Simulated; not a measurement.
**Charge state +1 of B_i (void) in AlN (F-43m)**

How does the lattice of AlN (F-43m) respond to B_i (void) at charge +1, and which states lie at the filling edge? The model is a cell of 54 host atoms with 1 B put in.

Program: an electronic-structure code. Level of theory: plane-wave PAW DFT, r2SCAN; relaxation and single points of a defect supercell at fixed charge in a uniform background. Results are calculated unless marked as measured.

## Step 1: Set-up

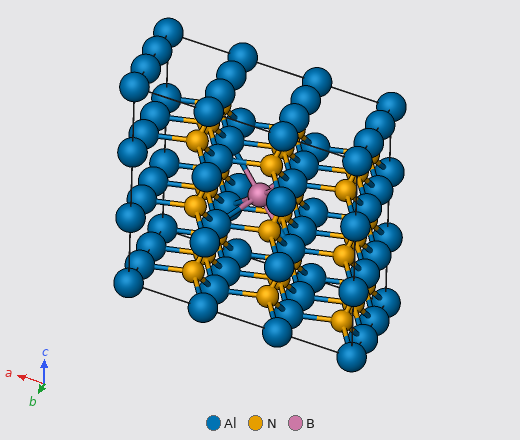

The cell as given, from a free direction (aluminium blue, nitrogen orange, boron pink). Bonds to atoms that aren't drawn are left out. Some periodic images of atoms are drawn too.

The cell holds 55 atoms: 27 Al, 27 N and 1 B. Cell: a = 9.269 Å, b = 9.269 Å, c = 9.269 Å, α = 60.0°, β = 60.0°, γ = 60.0°. It derives from AlN (space group F-43m). Nearest the centre at fractional (0.167, 0.833, 0.833): B55 at 0.00 Å, N18 at 1.89 Å, N36 at 1.89 Å, N14 at 1.89 Å, N6 at 1.89 Å, Al35 at 2.18 Å, Al31 at 2.18 Å, Al23 at 2.18 Å. The cell carries charge +1.

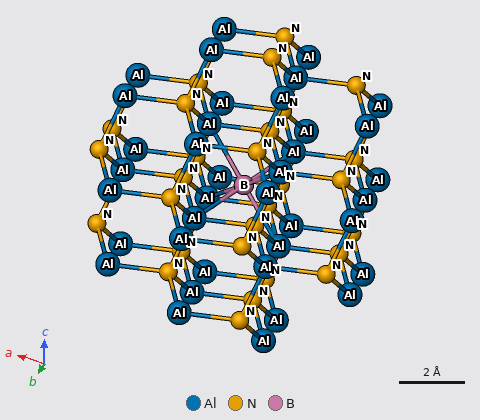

The atoms within 5 Å of the centre.

Coordinates:

```xyz
55
Lattice="0.0000 6.5542 6.5542 6.5542 0.0000 6.5542 6.5542 6.5542 0.0000" Properties=species:S:1:pos:R:3 pbc="T T T"
Al    0.0000    0.0000    0.0000
N     1.0924    1.0924    1.0924
Al    2.1847    2.1847    0.0000
N     3.2771    3.2771    1.0924
Al    4.3695    4.3695    0.0000
N     5.4618    5.4618    1.0924
Al    2.1847    0.0000    2.1847
N     3.2771    1.0924    3.2771
Al    4.3695    2.1847    2.1847
N     5.4618    3.2771    3.2771
Al    6.5542    4.3695    2.1847
N     7.6466    5.4618    3.2771
Al    4.3695    0.0000    4.3695
N     5.4618    1.0924    5.4618
Al    6.5542    2.1847    4.3695
N     7.6466    3.2771    5.4618
Al    8.7389    4.3695    4.3695
N     9.8313    5.4618    5.4618
Al    0.0000    2.1847    2.1847
N     1.0924    3.2771    3.2771
Al    2.1847    4.3695    2.1847
N     3.2771    5.4618    3.2771
Al    4.3695    6.5542    2.1847
N     5.4618    7.6466    3.2771
Al    2.1847    2.1847    4.3695
N     3.2771    3.2771    5.4618
Al    4.3695    4.3695    4.3695
N     5.4618    5.4618    5.4618
Al    6.5542    6.5542    4.3695
N     7.6466    7.6466    5.4618
Al    4.3695    2.1847    6.5542
N     5.4618    3.2771    7.6466
Al    6.5542    4.3695    6.5542
N     7.6466    5.4618    7.6466
Al    8.7389    6.5542    6.5542
N     9.8313    7.6466    7.6466
Al    0.0000    4.3695    4.3695
N     1.0924    5.4618    5.4618
Al    2.1847    6.5542    4.3695
N     3.2771    7.6466    5.4618
Al    4.3695    8.7389    4.3695
N     5.4618    9.8313    5.4618
Al    2.1847    4.3695    6.5542
N     3.2771    5.4618    7.6466
Al    4.3695    6.5542    6.5542
N     5.4618    7.6466    7.6466
Al    6.5542    8.7389    6.5542
N     7.6466    9.8313    7.6466
Al    4.3695    4.3695    8.7389
N     5.4618    5.4618    9.8313
Al    6.5542    6.5542    8.7389
N     7.6466    7.6466    9.8313
Al    8.7389    8.7389    8.7389
N     9.8313    9.8313    9.8313
B    10.9236    6.5542    6.5542
```

The host's dielectric constants go in as inputs: 4.64 for the electrons alone, 8.51 with the ions, computed on the host (DFPT, PBEsol, on the r2SCAN cell), and a cell off the functional's own equilibrium shifts the ionic part.

The cell's shortest repeat is 9.3 Å.

## Step 2: Geometry, r2SCAN

Each atom starts 0.05 Å or so off its site in a random direction: a symmetric start keeps its symmetry, and would miss off-centre moves and Jahn–Teller distortions. Forces are taken at one point at (¼, ¼, ¼). The cell holds 1 electron fewer than the neutral one, with a uniform background that keeps it neutral on the whole.

The input, qp1.relax/input.yaml:

```yaml
crystal:
  lattice:
    - [0.0, 2.18472995, 2.18472995]
    - [2.18472995, 0.0, 2.18472995]
    - [2.18472995, 2.18472995, 0.0]
  atoms:
    - { symbol: Al, position: [0.0, 0.0, 0.0] }
    - { symbol: "N", position: [0.25, 0.25, 0.25] }
  supercell: [3, 3, 3]
  defects:
    - { interstitial: { symbol: B, position: [0.166667, 0.833333, 0.833333] } }
total_charge: 1
basis:
  ecutwfc: 500
  xc_grid: 2
hamiltonian:
  xc: r2scan
  pseudopotentials: { kind: paw, paw: { folder: soft_1 } }
kpoints:
  mp_grid: { grid: [1, 1, 1], shift: [0.25, 0.25, 0.25] }
scf:
  occupations: { method: fixed }
  max_iter: 60
output:
  forces: true
  charged_corrections: { epsilon: 4.64, static_epsilon: 8.51 }
relax:
  f_tol: 0.02
  max_steps: 80
  random_displacement: { amplitude: 0.05, seed: 1116 }
checkpoint:
  write: "../qp1.relax.run"
  compress: false
  write_wavefunctions: true
  write_every: 100000
```

Run with:

```console
dft run input.yaml --threads 4 --pin off --max-ram 7536MiB --backend cpu --events-out ev --progress --plain --runs-dir out
```

Numbers of over 12 decimals in the logs are rounded to 6 here.

Output:

```text
[... repeated set-up lines and file paths are left out, and long positions are rounded to six places ...]
Engine: dft, aarch64-unknown-linux-gnu
Pseudopotentials: kind: paw
Pseudopotential: Al, paw, valence charge 3, recommended cutoff 500 eV (meta_gga), soft_1/Al.paw
Pseudopotential: N, paw, valence charge 5, recommended cutoff 500 eV (meta_gga), soft_1/N.paw
Pseudopotential: B, paw, valence charge 3, recommended cutoff 500 eV (meta_gga), soft_1/B.paw
Functional definition: r2SCAN
  parameter k0 = 0.174
  parameter k1 = 0.065
  parameter a1 = 4.9479
  exchange = r2scan_x(k0 = k0, k1 = k1, a1 = a1)
  correlation = r2scan_c
Crystal: 55 atoms, lattice volume = 563.102 Å³
Basis set: ecut = 500 eV, 14331 PW (Γ), exchange–correlation on 144×144×144 points (8 copies of the dense FFT grid, shifted against one another)
Bands: 164, of which v1, the nominal top of the filled ones, is band 109 counted from 1 (108 counted from 0)
Symmetry: 1 space group operations
k-points: 1
Non-local potential: Al, projectors of the file, l = 0: 2, l = 1: 2, l = 2: 1
Non-local potential: N, projectors of the file, l = 0: 2, l = 1: 2, l = 2: 1
Non-local potential: B, projectors of the file, l = 0: 2, l = 1: 2, l = 2: 1
PAW form: soft (Blöchl's): semilocal exchange-correlation on the pseudo side does not see the compensation charge
PAW frozen core: Al, regenerated for the run's functional (the file was generated under x = pbe(κ = 0.804, μ = 0.219515), c = pbe(β = 0.066725))
PAW frozen core: N, regenerated for the run's functional (the file was generated under x = pbe(κ = 0.804, μ = 0.219515), c = pbe(β = 0.066725))
PAW frozen core: B, regenerated for the run's functional (the file was generated under x = pbe(κ = 0.804, μ = 0.219515), c = pbe(β = 0.066725))
PAW one-centre angular grid: Al, 302 points (default); XC on 160 Gauss nodes
PAW one-centre angular grid: N, 302 points (default); XC on 160 Gauss nodes
PAW one-centre angular grid: B, 302 points (default); XC on 223 of its mesh's 2233 points in the sphere
Initial density: superposition of atomic densities (chi_scale 0.1, normalization cell, long waves kept (reshape's long-wave potential 0.07 eV rms))
Initial wavefunctions: pseudopotential atomic-orbital guess
Functional: x = r2scan, c = r2scan; τ floored in thin density (d = 2e-4 eV/Å³)
SCF iter   1: F=—  HF=-25251.272595 eV  |F-HF|=—  |Δ(HF+E_count)|=         —  Δρ=1.40e-1  dr2=1.36e2  dr2_τ=1.53e1  ethr=3.10e-3  ⟨swp⟩=4.0  Hψ=540  notcnv=0  defer=52
preconditioner: auto → Resta (q_TF=auto, 2.329 Å⁻¹)  ε∞=3.3  [insulator: Δε(μ)=0.771 eV  Ē_g=15.204 eV  n_scr=112 (ndim 8)  ℏωp=23.1 eV  f_vac=0.000  ε∞_Penn≈3.3]
SCF iter   2: F=—  HF=-25217.269555 eV  |F-HF|=—  |Δ(HF+E_count)|=    3.40e1  Δρ=4.88e-2  dr2=9.98e0  dr2_τ=3.10e0  ethr=3.10e-3  ⟨swp⟩=3.0  Hψ=326  notcnv=0  defer=52
SCF iter   3: F=—  HF=-25219.940327 eV  |F-HF|=—  |Δ(HF+E_count)|=    2.67e0  Δρ=3.01e-2  dr2=4.82e0  dr2_τ=2.76e-1  ethr=3.10e-3  ⟨swp⟩=3.0  Hψ=284  notcnv=0  defer=52
SCF iter   4: F=—  HF=-25220.699315 eV  |F-HF|=—  |Δ(HF+E_count)|=   7.59e-1  Δρ=2.65e-2  dr2=6.13e0  dr2_τ=3.64e-1  ethr=2.21e-3  ⟨swp⟩=3.0  Hψ=214  notcnv=0  defer=52
SCF iter   5: F=—  HF=-25219.948391 eV  |F-HF|=—  |Δ(HF+E_count)|=   7.51e-1  Δρ=6.07e-3  dr2=2.71e-1  dr2_τ=1.31e-2  ethr=2.21e-3  ⟨swp⟩=2.0  Hψ=176  notcnv=0  defer=52
SCF iter   6: F=—  HF=-25219.938750 eV  |F-HF|=—  |Δ(HF+E_count)|=   9.64e-3  Δρ=2.68e-3  dr2=5.52e-2  dr2_τ=1.63e-3  ethr=1.24e-4  ⟨swp⟩=3.0  Hψ=199  notcnv=0  defer=53
SCF iter   7: F=—  HF=-25219.939989 eV  |F-HF|=—  |Δ(HF+E_count)|=   1.24e-3  Δρ=1.64e-3  dr2=2.12e-2  dr2_τ=1.12e-3  ethr=2.53e-5  ⟨swp⟩=2.0  Hψ=200  notcnv=0  defer=53
SCF iter   8: F=—  HF=-25219.940406 eV  |F-HF|=—  |Δ(HF+E_count)|=   4.17e-4  Δρ=1.82e-3  dr2=2.94e-2  dr2_τ=6.63e-4  ethr=9.74e-6  ⟨swp⟩=2.0  Hψ=225  notcnv=0  defer=53
SCF iter   9: F=—  HF=-25219.939019 eV  |F-HF|=—  |Δ(HF+E_count)|=   1.39e-3  Δρ=7.00e-4  dr2=4.24e-3  dr2_τ=8.44e-5  ethr=9.74e-6  ⟨swp⟩=2.0  Hψ=119  notcnv=0  defer=53
SCF iter  10: F=—  HF=-25219.938737 eV  |F-HF|=—  |Δ(HF+E_count)|=   2.82e-4  Δρ=4.85e-4  dr2=2.13e-3  dr2_τ=5.61e-5  ethr=1.94e-6  ⟨swp⟩=2.0  Hψ=166  notcnv=0  defer=53
SCF iter  11: F=—  HF=-25219.938652 eV  |F-HF|=—  |Δ(HF+E_count)|=   8.42e-5  Δρ=2.87e-4  dr2=7.53e-4  dr2_τ=5.87e-6  ethr=9.77e-7  ⟨swp⟩=1.0  Hψ=116  notcnv=0  defer=53
SCF iter  12: F=-25219.938613 eV  HF=-25219.938616 eV  |F-HF|=2.92e-6  |Δ(HF+E_count)|=   3.68e-5  Δρ=2.75e-5  dr2=6.07e-6  dr2_τ=5.08e-7  ethr=4.59e-9  ⟨swp⟩=3.0  Hψ=476  notcnv=0
SCF 1 converged in 12 iterations: F = -25219.938613 eV  dr2 = 6.07e-6
  greatest PAW one-centre occupation: 0.820 electrons in one spin orbital (limit 2), on the N atom at site 13 (counted from 0), in its partial waves of l = 0
relax step   1: F+E_penalty+E_count = -25219.93861280 eV  Δ(F+E_penalty+E_count) = +0.000e0 eV  max|allowed force component| = 3.048e0 eV/Å  Δτ_max = 0.0000 Å  (12 SCF iters, dr2 threshold 1.00e-5 eV, accepted)
[... the SCF cycles and remarks between the steps are left out from here to the last step ...]
relax step   2: F+E_penalty+E_count = -25221.47350938 eV  Δ(F+E_penalty+E_count) = -1.535e0 eV  max|allowed force component| = 1.456e0 eV/Å  Δτ_max = 0.0876 Å  (7 SCF iters, dr2 threshold 1.00e-4 eV, accepted)
relax step   3: F+E_penalty+E_count = -25223.50318996 eV  Δ(F+E_penalty+E_count) = -2.030e0 eV  max|allowed force component| = 1.368e0 eV/Å  Δτ_max = 0.1827 Å  (6 SCF iters, dr2 threshold 1.00e-4 eV, accepted)
relax step   4: F+E_penalty+E_count = -25223.33245007 eV  Δ(F+E_penalty+E_count) = +1.707e-1 eV  max|allowed force component| = 1.753e0 eV/Å  Δτ_max = 0.1953 Å  (6 SCF iters, dr2 threshold 1.00e-4 eV, rejected (line search))
relax step   5: F+E_penalty+E_count = -25223.93142182 eV  Δ(F+E_penalty+E_count) = -4.282e-1 eV  max|allowed force component| = 1.013e0 eV/Å  Δτ_max = 0.0977 Å  (8 SCF iters, accepted)
relax step   6: F+E_penalty+E_count = -25224.17045991 eV  Δ(F+E_penalty+E_count) = -2.390e-1 eV  max|allowed force component| = 4.874e-1 eV/Å  Δτ_max = 0.1000 Å  (6 SCF iters, dr2 threshold 1.00e-4 eV, accepted)
relax step   7: F+E_penalty+E_count = -25224.21632012 eV  Δ(F+E_penalty+E_count) = -4.586e-2 eV  max|allowed force component| = 5.111e-1 eV/Å  Δτ_max = 0.0542 Å  (5 SCF iters, dr2 threshold 5.50e-5 eV, accepted)
relax step   8: F+E_penalty+E_count = -25224.26213761 eV  Δ(F+E_penalty+E_count) = -4.582e-2 eV  max|allowed force component| = 4.069e-1 eV/Å  Δτ_max = 0.1067 Å  (6 SCF iters, dr2 threshold 6.04e-5 eV, accepted)
[...]
relax step  14: F+E_penalty+E_count = -25224.77494295 eV  Δ(F+E_penalty+E_count) = -2.032e-1 eV  max|allowed force component| = 6.315e-1 eV/Å  Δτ_max = 0.1988 Å  (6 SCF iters, dr2 threshold 1.00e-4 eV, accepted)
relax step  15: F+E_penalty+E_count = -25224.79402418 eV  Δ(F+E_penalty+E_count) = -1.908e-2 eV  max|allowed force component| = 7.941e-1 eV/Å  Δτ_max = 0.1311 Å  (6 SCF iters, dr2 threshold 1.00e-4 eV, accepted)
relax step  16: F+E_penalty+E_count = -25224.88207549 eV  Δ(F+E_penalty+E_count) = -8.805e-2 eV  max|allowed force component| = 4.011e-1 eV/Å  Δτ_max = 0.1083 Å  (5 SCF iters, dr2 threshold 1.00e-4 eV, accepted)
relax step  17: F+E_penalty+E_count = -25224.91510561 eV  Δ(F+E_penalty+E_count) = -3.303e-2 eV  max|allowed force component| = 2.652e-1 eV/Å  Δτ_max = 0.0603 Å  (5 SCF iters, dr2 threshold 4.10e-5 eV, accepted)
relax step  18: F+E_penalty+E_count = -25224.92223475 eV  Δ(F+E_penalty+E_count) = -7.129e-3 eV  max|allowed force component| = 3.816e-1 eV/Å  Δτ_max = 0.0925 Å  (6 SCF iters, dr2 threshold 1.79e-5 eV, accepted)
relax step  19: F+E_penalty+E_count = -25224.95123967 eV  Δ(F+E_penalty+E_count) = -2.900e-2 eV  max|allowed force component| = 1.081e-1 eV/Å  Δτ_max = 0.0242 Å  (4 SCF iters, dr2 threshold 6.37e-5 eV, accepted)
relax step  20: F+E_penalty+E_count = -25224.95582321 eV  Δ(F+E_penalty+E_count) = -4.584e-3 eV  max|allowed force component| = 8.188e-2 eV/Å  Δτ_max = 0.0153 Å  (5 SCF iters, dr2 threshold 9.38e-7 eV, accepted)
relax step  21: F+E_penalty+E_count = -25224.95802525 eV  Δ(F+E_penalty+E_count) = -2.202e-3 eV  max|allowed force component| = 4.691e-2 eV/Å  Δτ_max = 0.0166 Å  (6 SCF iters, dr2 threshold 5.38e-7 eV, accepted)
relax step  22: F+E_penalty+E_count = -25224.95886800 eV  Δ(F+E_penalty+E_count) = -8.427e-4 eV  max|allowed force component| = 2.772e-2 eV/Å  Δτ_max = 0.0115 Å  (5 SCF iters, dr2 threshold 7.22e-7 eV, accepted)
SCF iter   1: F=—  HF=-25224.959217 eV  |F-HF|=—  |Δ(HF+E_count)|=         —  Δρ=9.90e-5  dr2=6.84e-5  dr2_τ=1.62e-4  ethr=4.18e-7  ⟨swp⟩=4.0  Hψ=325  notcnv=0  defer=53
SCF iter   2: F=—  HF=-25224.958966 eV  |F-HF|=—  |Δ(HF+E_count)|=   2.51e-4  Δρ=5.18e-5  dr2=1.69e-5  dr2_τ=4.01e-7  ethr=3.14e-8  ⟨swp⟩=2.0  Hψ=251  notcnv=0  defer=48
SCF iter   3: F=—  HF=-25224.958963 eV  |F-HF|=—  |Δ(HF+E_count)|=   3.03e-6  Δρ=1.65e-5  dr2=1.35e-6  dr2_τ=2.91e-7  ethr=7.76e-9  ⟨swp⟩=3.0  Hψ=199  notcnv=0  defer=48
SCF iter   4: F=—  HF=-25224.958962 eV  |F-HF|=—  |Δ(HF+E_count)|=   7.78e-8  Δρ=4.92e-6  dr2=1.05e-7  dr2_τ=9.06e-9  ethr=6.21e-10  ⟨swp⟩=2.0  Hψ=223  notcnv=0  defer=48
SCF iter   5: F=-25224.958962 eV  HF=-25224.958962 eV  |F-HF|=7.17e-9  |Δ(HF+E_count)|=   4.09e-8  Δρ=1.57e-6  dr2=1.45e-8  dr2_τ=2.20e-9  ethr=4.59e-11  ⟨swp⟩=4.0  Hψ=387  notcnv=0
SCF 23 converged in 5 iterations: F = -25224.958962 eV  dr2 = 1.45e-8
relax step  23: F+E_penalty+E_count = -25224.95896248 eV  Δ(F+E_penalty+E_count) = -9.448e-5 eV  max|allowed force component| = 7.625e-3 eV/Å  Δτ_max = 0.0014 Å  (5 SCF iters, accepted)
NSCF: frozen V_eff on 1 k-points
the band table was solved once a step of the walk had ended and its energy, with any forces and stress, was formed, with the checks that follow a solve (951 applications of the Hamiltonian). They found nothing against the state; [...]
iter 1 solved again at ethr=6.60e-12 eV; its pass at ethr=3.10e-3 eV (dr2=1.44e-8 eV) is discarded
SCF iter   1: F=—  HF=-25224.958962 eV  |F-HF|=—  |Δ(HF+E_count)|=         —  Δρ=1.56e-6  dr2=1.45e-8  dr2_τ=2.20e-9  ethr=6.60e-12  ⟨swp⟩=1.0  Hψ=457  notcnv=0
SCF iter   2: F=-25224.958962 eV  HF=-25224.958962 eV  |F-HF|=8.15e-10  |Δ(HF+E_count)|=   1.29e-9  Δρ=6.06e-7  dr2=2.03e-9  dr2_τ=3.98e-10  ethr=6.60e-12  ⟨swp⟩=3.0  Hψ=375  notcnv=0
SCF 24 converged in 2 iterations: F = -25224.958962 eV  dr2 = 2.03e-9
NSCF: frozen V_eff on 1 k-points
the band table was solved once a step of the walk had ended and its energy, with any forces and stress, was formed, with the checks that follow a solve (627 applications of the Hamiltonian). They found nothing against the state; [...]
SCF converged after 2 iterations
Free energy (F): -25224.958962 eV
Harris-Foulkes:  -25224.958962 eV  (|F-HF|=8.15e-10)
Internal energy: -25224.958962 eV  (E = F + TS)
E sigma→0 (E₀):  -25224.958962 eV
Fermi energy:    9.010252 eV
--- Per-component energies (eV) ---
  E_band       = 340.304289
  E_kinetic    = 4313.137656
  E_local      = -5723.416359  (includes V_loc(G=0)·N_el)
  E_nonlocal   = 1183.738574
  E_hartree    = 2138.755624
  E_xc         = -2624.823467
  E_vxc        = -3214.546282  (∫ρ·V_xc dr)
  E_paw        = -16414.542644  (= ΣΔE_a)
  E_vpaw       = -667.413657  (= ΣTr[D̂ρ^β])
  E_aug_tail   = -0.000003  (compensation charges beyond the density's cutoff)
  E_vtau       = 171.293149  (kinetic-family band-sum trace: ∫τ·v_τ [+ j·A + Jᵃ·Aᵃ] dr)
  E_ewald      = -8095.368734
  E_core_change = -2.439611  (= ΣΔE_core)
  E_smearing   = -0.000000  (= −TS)
  E_closure    = 0.000000  (closes the sum)
  E_deformation_potential = 17.439219  (in the stress; not in F)
  Σ components = -25224.958962   (vs F -25224.958962, Δ=0.00e0)
--- Forces (eV/Å), atoms counted from 1 ---
  atom   1  Al    -0.00054975    -0.00236014    -0.00257279
  atom   2  N      0.00398307     0.00102275    -0.00029373
  [... 2 atoms left out ...]
  atom   5  Al    -0.00015817    -0.00588985    -0.00112770
  atom   6  N     -0.00290772     0.00348701     0.00286595
  [... 6 atoms left out ...]
  atom  13  Al    -0.00115244     0.00189506    -0.00486510
  atom  14  N     -0.00214413     0.00400335     0.00211139
  [... 3 atoms left out ...]
  atom  18  N     -0.00468647     0.00371084     0.00419301
  [... 4 atoms left out ...]
  atom  23  Al     0.00308716     0.00085534    -0.00059491
  [... 7 atoms left out ...]
  atom  31  Al     0.00116160    -0.00186161    -0.00032173
  [... 3 atoms left out ...]
  atom  35  Al    -0.00193531    -0.00084858    -0.00253452
  atom  36  N      0.00328419    -0.00097710    -0.00156247
  [... 18 atoms left out ...]
  atom  55  B      0.00749029    -0.00014382    -0.00062236
  max |Σ_I F_I| component: 1.35e-2 eV/Å
--- Charged-cell corrections in eV (Makov–Payne, q = +1.000 e, ε = 8.510) ---
  F (periodic)     = -25224.958962  (uncorrected; the corrections below are reported, never added to it)
  E_corr1          = +0.295917  (monopole, q²α_M/2εL)
  F Makov-Payne    = -25224.663046  (F + E_corr1; no measured alignment; for a localised charge, not one spread in a band: unchecked)
  no potential alignment in this run, which stands beside a crystal: run the host's input off dft write-host-input, and read the two finished runs by dft place-levels (neither reads a slab, a wire or a sheet, whose cell leaves a vacuum)
--- Band table (eV) ---
  k-point 0: bands = ["-9.8440", "-8.5545", "-8.3463", "-7.9507", [... 156 left out ...] "18.3724", "18.4495", "18.7366", "18.7410"]
--- Relaxed structure (23 steps of the walk, 22 accepted, 0 SCFs on fresh bases) ---
  F+E_penalty+E_count = -25224.95896248 eV   max|allowed force component| = 7.625e-3 eV/Å
  atoms:
    - { symbol: Al, position: [-0.017704, 0.036018, 0.035608] }
    - { symbol: N, position: [0.093174, 0.096029, 0.095617] }
    [... 2 atoms left out ...]
    - { symbol: Al, position: [-0.011819, -0.017241, 0.670891] }
    - { symbol: N, position: [0.088099, 0.059567, 0.776982] }
    [... 6 atoms left out ...]
    - { symbol: Al, position: [-0.011860, 0.671302, -0.017651] }
    - { symbol: N, position: [0.088112, 0.777396, 0.059170] }
    [... 3 atoms left out ...]
    - { symbol: N, position: [0.096945, 0.730530, 0.730127] }
    [... 4 atoms left out ...]
    - { symbol: Al, position: [0.342928, -0.007612, 0.669625] }
    [... 7 atoms left out ...]
    - { symbol: Al, position: [0.342929, 0.670026, -0.008004] }
    [... 3 atoms left out ...]
    - { symbol: Al, position: [0.340879, 0.658550, 0.658152] }
    - { symbol: N, position: [0.421322, 0.744887, 0.744486] }
    [... 18 atoms left out ...]
    - { symbol: B, position: [0.033925, 0.898090, 0.897719] }
```

Run time: 2.7 min. Hardware: 4 threads of Arm Neoverse V1, shared host; peak memory 1.2 GiB; 10 min of CPU time.

(Continued in part 2 of 2.)

[Logs are printed without paths, hosts, clocks, repeated set-up lines and the standing remarks that a program may print on its own settings, such as how far it seeks lower states.]

[Hosts, paths, dates, database ids (printed as entryN), source tags and the programs' standing remarks are cut or masked in the printed files.]

[A defect's name tells the site on which it was built; relaxed atoms can leave that site.]

[For some hosts the program warned that the k-mesh of the response run may be too coarse for force constants and the static dielectric constant; such warnings are not shown here.]
